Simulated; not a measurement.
## HfC (Fm-3m): mode 4 T1u against volume, fitted and tested on a withheld row

The database entry behind the starting cell differs from later determinations by our own check (about 0.2 % long), so it need not match the best structure at ambient conditions.

System: HfC (Fm-3m), 1 C and 1 Hf in the cell. From the study “Phonons of HfC (Fm-3m) against volume”.

Method: DFT LDA, scalar-relativistic, plane waves, PAW; PAW set soft_1. Settings shared by all rows: cutoff 420 eV. These are harmonic frequencies at zero temperature: anharmonic shifts, linewidths and thermal expansion are left out. Spin-orbit coupling is left out, which can matter for the heavy elements here. The PAW files were made for PBE; the program adapts parts of them to the functional of the run, but their partial waves stay those of PBE, an approximation that was not tested in this session. Only the zone centre was solved, so an instability at another wavevector cannot show here.

Each mode is tracked from rest by its pattern, and modes that stay within 0.3 cm⁻¹ of each other stand once; shape and atoms are relaxed in each cell where symmetry leaves them free; all runs use 16×16×16 k points and Methfessel-Paxton smearing of 0.2 eV.

Computed values, one withheld:

```csv
volume (Å³/atom),mode 4 T1u (cm⁻¹)
10.757,564.2
10.996,543.4
11.235,522.7
11.474,502.2
11.713,482.0
11.832,472.1
11.952,?
12.191,443.1
12.43,424.5
12.669,406.4
```

Q: What mode 4 T1u should the row at volume = 11.952 Å³/atom hold? Fit a suitable law to the other rows.

**Law.** A mode obeys ln ω = const − γ ln V where its Grüneisen parameter γ is constant; over this range γ drifts, so a cubic in u = ln(V/11.832) is fitted. In symbols, ln ω = c0 + c1 u + c2 u² + c3 u³, with mode 4 T1u in cm⁻¹.

**Fit.** Least squares on 9 rows gives c0 = 6.1573, c1 = -2.0678, c2 = -1.9365 and c3 = 1.4533.

```csv
volume (Å³/atom),ln ω,computed,fit,computed − fit
10.757,6.3354,564.2,564.21,-0.01
10.996,6.2978,543.4,543.40,0.00
11.235,6.2590,522.7,522.68,0.02
11.474,6.2190,502.2,502.18,0.02
11.713,6.1779,482.0,482.03,-0.03
11.832,6.1572,472.1,472.15,-0.05
12.191,6.0938,443.1,443.10,0.00
12.43,6.0509,424.5,424.46,0.04
12.669,6.0073,406.4,406.42,-0.02
```

At u = 0 the slope gives γ = −c1 = 2.07, and γ changes by −2 c2 = 3.87 per unit of ln V.

**Prediction.** At volume = 11.952 Å³/atom, the fit gives ln ω = 6.1362, so the law predicts 462.31 cm⁻¹. The computed value is 462.3 cm⁻¹, within one unit of its last digit of the prediction. The row lies between fitted rows, so this is an interpolation.

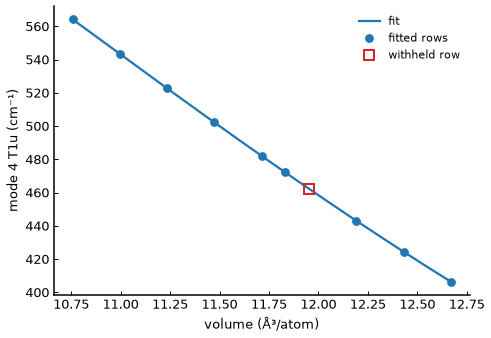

The rows, the fitted law and the withheld row.

Wall times in the study that this comes from, which may hold more runs than are used here (LDA, HfC, 2 atoms, cutoff 420 eV), all on 4 threads of Intel Xeon at 2.70GHz, shared host:

| run | k-mesh | runs | wall time |
| --- | --- | --- | --- |
| cell relaxation | 8×8×8 | 1 | 3.3 s |
| cell relaxation | 16×16×16 | 2 | 4.2 to 7.5 s each |
| DFPT phonons | 16×16×16 | 10 | 17 to 21 s each |
| SCF | 16×16×16 | 9 | 1.6 to 2 s each |

[Logs are printed without paths, hosts, clocks, repeated set-up lines and the standing remarks that a program may print on its own settings, such as how far it seeks lower states.]

[Hosts, paths, dates, database ids (printed as entryN), source tags and the programs' standing remarks are cut or masked in the printed files.]
